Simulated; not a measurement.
# Which axis? Three views of ClF₃

ClF₃ in the orthorhombic space group Pnma, a = 8.762 Å, b = 6.093 Å and c = 4.474 Å. Cell and atoms were relaxed with r²SCAN.

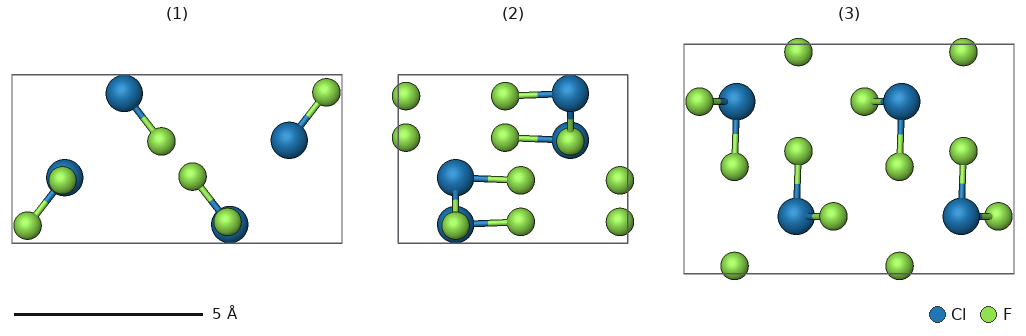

**Panel (1) looks down which axis?** Down b: its outline is spanned by a and c (8.76 by 4.47 Å), which the scale bar confirms.

**Panel (2) looks down which axis?** Down a: its outline is spanned by b and c (6.09 by 4.47 Å), which the scale bar confirms.

**Panel (3) looks down which axis?** Down c: its outline is spanned by a and b (8.76 by 6.09 Å), which the scale bar confirms.

Atoms that lie behind one another merge in such a view: the 16 balls drawn show at 12 places down a, 11 places down b and 16 places down c.

The run says nothing on whether this crystal structure is the stable one.

Cost of the run (cell relaxation, r2SCAN, ClF3, 16 atoms, k-mesh 3×5×6, cutoff 500 eV): 3.6 min of wall time on 1 thread of Arm Neoverse V2, shared host.
